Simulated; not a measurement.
**Run report: Al₂O₃, single-point calculation**

Al₂O₃ (P-3m1, 10 atoms in the cell), computed with DFT r2SCAN, scalar-relativistic, plane waves, PAW, no spin polarisation.

The structure derives from a Materials Project entry. It belongs to a series of runs on one base structure; here: the relaxed cell repeated 2 times.

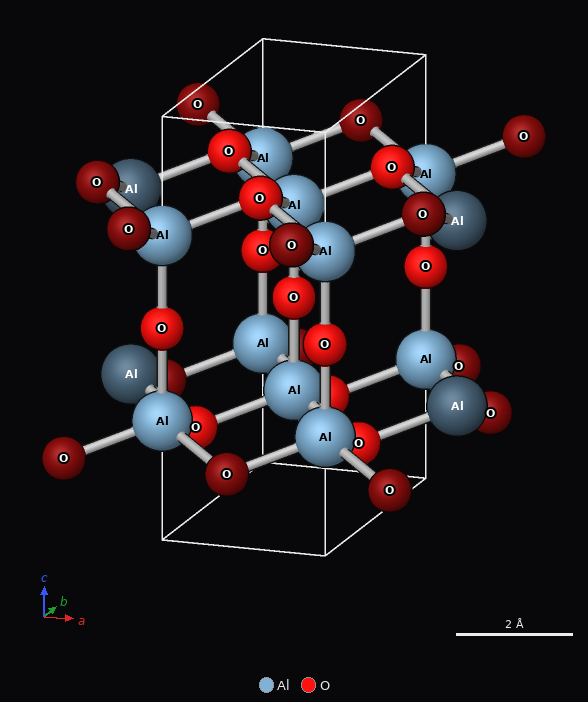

Fig. 1: The input geometry (ball-and-stick view of the cell of the calculation, seen slightly off an axis; neighbours outside the cell are drawn fainter). An atom can appear more than once, as a periodic image.

Input file:
```yaml
crystal:
  lattice:
    - [2.9858669047, 0.0, 0.0]
    - [0.0, 5.1716731836, 0.0]
    - [0.0, 0.0, 7.6001969328]
  atoms:
    - { symbol: Al, position: [0.5, 0.5, 0.2809100474] }
    - { symbol: Al, position: [0.0, 0.0, 0.2809100474] }
    - { symbol: Al, position: [0.0, 0.0, 0.7190899526] }
    - { symbol: Al, position: [0.5, 0.5, 0.7190899526] }
    - { symbol: O, position: [0.0, 0.3333333333, 0.2045247409] }
    - { symbol: O, position: [0.5, 0.8333333333, 0.2045247409] }
    - { symbol: O, position: [0.5, 0.1666666667, 0.7954752591] }
    - { symbol: O, position: [1.0, 0.6666666667, 0.7954752591] }
    - { symbol: O, position: [0.0, 0.0, 0.5] }
    - { symbol: O, position: [0.5, 0.5, 0.5] }
basis:
  ecutwfc: 500
kpoints:
  mp_grid: { grid: [8, 4, 4] }
hamiltonian:
  xc: r2scan
scf:
  occupations: { method: gaussian, width: 0.05 }
output:
  forces: true
  stress: true
  eigenvalues: true
```

Hardware: 2 threads of Arm Neoverse V2, 24 GiB of memory available, shared host.

Command:
```bash
dft run input.yaml --threads 2 --pin off --max-ram 5120MiB --backend cpu --events-out ev --progress --plain --runs-dir out
```

What the program printed:
```
Engine: dft, aarch64-unknown-linux-gnu
Pseudopotentials: kind: paw
Pseudopotential: Al, paw, valence charge 3, recommended cutoff 500 eV (meta_gga), Al.paw
Pseudopotential: O, paw, valence charge 6, recommended cutoff 500 eV (meta_gga), O.paw
Functional definition: r2SCAN
  parameter k0 = 0.174
  parameter k1 = 0.065
  parameter a1 = 4.9479
  exchange = r2scan_x(k0 = k0, k1 = k1, a1 = a1)
  correlation = r2scan_c
Crystal: 10 atoms, lattice volume = 117.362 Å³
Basis set: ecut = 500 eV, 2987 PW (Γ), exchange–correlation on 96×160×240 points (64 copies of the dense FFT grid, shifted against one another)
Bands: 34, of which v1, the nominal top of the filled ones, is band 24 counted from 1 (23 counted from 0)
Symmetry: 8 space group operations
Space group: P-3m1 (ITA 164), of the structure as read, at distance tolerance 4.9e-5 Å
k-points: 50 of 128
Non-local potential: Al, projectors of the file, l = 0: 2, l = 1: 2, l = 2: 1
Non-local potential: O, projectors of the file, l = 0: 2, l = 1: 2, l = 2: 1
PAW form: soft (Blöchl's): semilocal exchange-correlation on the pseudo side does not see the compensation charge
PAW frozen core: Al, regenerated for the run's functional (the file was generated under x = pbe(κ = 0.804, μ = 0.2195149727645171), c = pbe(β = 0.06672455060314922))
PAW frozen core: O, regenerated for the run's functional (the file was generated under x = pbe(κ = 0.804, μ = 0.2195149727645171), c = pbe(β = 0.06672455060314922))
PAW one-centre angular grid: Al, 302 points (default); XC on 160 Gauss nodes
PAW one-centre angular grid: O, 302 points (default); XC on 160 Gauss nodes
Initial density: superposition of atomic densities (neutral atoms: chi_scale 0, normalization atom), corrected by the library's trained network
Initial wavefunctions: pseudopotential atomic-orbital guess
Functional: x = r2scan, c = r2scan; τ floored in thin density (d = 2e-4 eV/Å³)
SCF iter   1: F=—  HF=-5587.439254 eV  |F-HF|=—  |Δ(HF+E_count)|=         —  Δρ=6.66e-3  dr2=6.41e-2  dr2_τ=6.10e-1  ethr=1.77e-3  ⟨swp⟩=7.2  Hψ=8812  notcnv=0  defer=29
preconditioner: auto → Resta (q_TF=auto, 2.351 Å⁻¹)  ε∞=3.1  [insulator: Δε(μ)=3.360 eV  Ē_g=16.542 eV  σ=0.050 eV  W_gap=1.00  n_scr=20 (ndim 8)  ℏωp=23.7 eV  f_vac=0.058  D(μ)=0.00/eV (n_scr^D=0)  ε∞_Penn≈3.1]
SCF iter   2: F=—  HF=-5587.727146 eV  |F-HF|=—  |Δ(HF+E_count)|=   2.88e-1  Δρ=4.49e-3  dr2=1.65e-2  dr2_τ=1.65e-3  ethr=1.33e-4  ⟨swp⟩=2.9  Hψ=3722  notcnv=0  defer=226
SCF iter   3: F=—  HF=-5587.723928 eV  |F-HF|=—  |Δ(HF+E_count)|=   3.22e-3  Δρ=1.22e-3  dr2=2.03e-3  dr2_τ=3.14e-4  ethr=3.43e-5  ⟨swp⟩=2.9  Hψ=2682  notcnv=0  defer=126
automatic band count: iteration 3 solves 32 bands in place of 34: the levels show a gap, and the empty bands left out lie too high to hold charge; the band table lists the bands solved (type scf.n_extra_bands for more)
SCF iter   4: F=—  HF=-5587.723493 eV  |F-HF|=—  |Δ(HF+E_count)|=   4.36e-4  Δρ=5.08e-4  dr2=2.01e-4  dr2_τ=4.47e-5  ethr=4.22e-6  ⟨swp⟩=2.0  Hψ=2474  notcnv=0  defer=126
SCF iter   5: F=—  HF=-5587.723471 eV  |F-HF|=—  |Δ(HF+E_count)|=   2.11e-5  Δρ=1.45e-4  dr2=2.22e-5  dr2_τ=1.94e-6  ethr=4.18e-7  ⟨swp⟩=2.2  Hψ=2392  notcnv=0  defer=126
SCF iter   6: F=—  HF=-5587.723473 eV  |F-HF|=—  |Δ(HF+E_count)|=   1.62e-6  Δρ=3.53e-5  dr2=1.53e-6  dr2_τ=8.50e-8  ethr=4.63e-8  ⟨swp⟩=2.5  Hψ=2473  notcnv=0  defer=126
SCF iter   7: F=—  HF=-5587.723473 eV  |F-HF|=—  |Δ(HF+E_count)|=   5.96e-8  Δρ=8.94e-6  dr2=1.00e-7  dr2_τ=5.42e-9  ethr=2.08e-10  ⟨swp⟩=9.5  Hψ=8359  notcnv=0
SCF iter   8: F=-5587.723473 eV  HF=-5587.723473 eV  |F-HF|=9.54e-10  |Δ(HF+E_count)|=   5.29e-9  Δρ=1.16e-6  dr2=1.76e-9  dr2_τ=1.44e-10  ethr=2.08e-10  ⟨swp⟩=4.1  Hψ=5154  notcnv=0
SCF 1 converged in 8 iterations: F = -5587.723473 eV  dr2 = 1.76e-9
  greatest PAW one-centre occupation: 0.870 electrons in one spin orbital (limit 2), on the O atom at site 9 (counted from 0), in its partial waves of l = 0
```

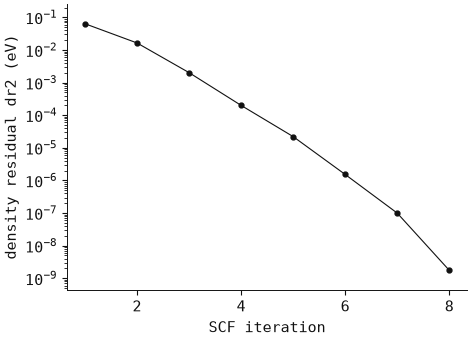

Fig. 2: Convergence of the self-consistent field: density residual dr2 against the SCF iteration. The residual falls at every step.

```
SCF converged after 8 iterations
Free energy (F): -5587.723473 eV
Harris-Foulkes:  -5587.723473 eV  (|F-HF|=9.54e-10)
Internal energy: -5587.723473 eV  (E = F + TS)
E sigma→0 (E₀):  -5587.723473 eV
Fermi energy:    6.366320 eV
--- Per-component energies (eV) ---
  E_band       = -145.644559
  E_kinetic    = 1177.630432
  E_local      = -2714.908455  (includes V_loc(G=0)·N_el)
  E_nonlocal   = 322.345186
  E_hartree    = 1016.801833
  E_xc         = -594.942937
  E_vxc        = -771.268291  (∫ρ·V_xc dr)
  E_paw        = -2857.492780  (= ΣΔE_a)
  E_vpaw       = -241.413879  (= ΣTr[D̂ρ^β])
  E_aug_tail   = 0.006479  (compensation charges beyond the density's cutoff)
  E_vtau       = 48.359406  (kinetic-family band-sum trace: ∫τ·v_τ [+ j·A + Jᵃ·Aᵃ] dr)
  E_ewald      = -1936.731155
  E_core_change = -0.432078  (= ΣΔE_core)
  E_smearing   = -0.000000  (= −TS)
  E_closure    = 0.000000  (closes the sum)
  Σ components = -5587.723473   (vs F -5587.723473, Δ=0.00e0)
--- Forces (eV/Å), atoms counted from 1 ---
  atom   1  Al    -0.00000000    -0.00003121     0.00008291
  atom   2  Al    -0.00000000    -0.00003121     0.00008291
  atom   3  Al     0.00000000     0.00003121    -0.00008291
  atom   4  Al     0.00000000     0.00003121    -0.00008291
  atom   5  O      0.00000000     0.00000889     0.00131240
  atom   6  O      0.00000000     0.00000889     0.00131240
  atom   7  O     -0.00000000    -0.00000889    -0.00131240
  atom   8  O     -0.00000000    -0.00000889    -0.00131240
  atom   9  O      0.00000000     0.00000000     0.00000000
  atom  10  O      0.00000000     0.00000000     0.00000000
  max |Σ_I F_I| component: 2.60e-18 eV/Å
--- Stress (GPa, compression-positive) ---
       -0.008673       0.000000      -0.000000
        0.000000      -0.008306       0.000101
       -0.000000      -0.000056      -0.025703
  P = ⅓ Tr σ = -0.0142 GPa (-0.142 kbar)
--- Band table (eV; the first three rows and the last of 50) ---
  k-point 0: bands = ["-16.0446", "-15.8689", "-15.0982", "-15.0864", "-13.1477", "-12.6934", "-2.7172", "-2.4556", "-1.2220", "0.1021", "0.1751", "0.2349", "0.2728", "0.8554", "0.8554", "0.8659", "0.8659", "1.1314", "1.4551", "2.2588", "2.9307", "4.2798", "4.7957", "4.7957", "7.9354", "10.0311", "10.2146", "11.9272", "12.9797", "13.9293", "14.8551", "15.4206"]
  k-point 1: bands = ["-16.0216", "-15.8946", "-15.1027", "-15.0818", "-13.1437", "-12.6937", "-2.7610", "-2.4017", "-1.3547", "0.1889", "0.2507", "0.2582", "0.4349", "0.8523", "0.8523", "0.8691", "0.8691", "1.1354", "1.3916", "1.9940", "2.9601", "4.2812", "4.7955", "4.7955", "8.2312", "9.6840", "10.3966", "11.6417", "13.3246", "14.0272", "14.4400", "15.1486"]
  k-point 2: bands = ["-15.9784", "-15.9404", "-15.1058", "-15.0786", "-13.1397", "-12.6940", "-2.7946", "-2.3576", "-1.4589", "0.2193", "0.2271", "0.2625", "0.8500", "0.8501", "0.8714", "0.8714", "0.8858", "1.2205", "1.2503", "1.5860", "2.9901", "4.2826", "4.7954", "4.7954", "8.8294", "9.0477", "10.6994", "11.2528", "13.9976", "14.0221", "14.2636", "14.3056"]
  k-point 49: bands = ["-15.1058", "-15.1058", "-15.0786", "-15.0786", "-12.6940", "-12.6940", "-2.7946", "-2.7946", "-2.3576", "-2.3576", "0.2193", "0.2193", "0.2271", "0.2271", "0.2625", "0.2625", "1.2205", "1.2205", "1.2503", "1.2503", "2.9901", "2.9901", "4.2826", "4.2826", "10.6994", "10.6994", "11.2528", "11.2528", "14.0221", "14.0221", "14.3056", "14.3056"]
```

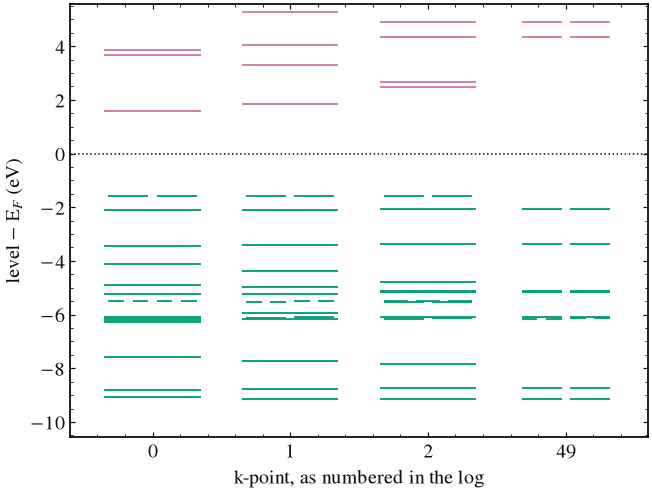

Fig. 3: Kohn–Sham levels near the Fermi level (dotted) at the few k-points that the log prints; levels within 0.02 eV of each other stand side by side. Among these points the highest filled and lowest empty levels are 3.14 eV apart, which is the gap on the mesh.

Summary:

```csv
quantity,value
outcome,converged
space group (tolerance 0.01 Å),P-3m1 (164)
electrons treated,48
free energy,−5587.7235 eV
Fermi energy,6.366 eV
gap on the k-point mesh,3.14 eV
pressure,−0.01 GPa
largest force (length of the vector),0.001 eV/Å
wall time,14 s (CPU time 28 s)
peak memory,0.69 GiB
```
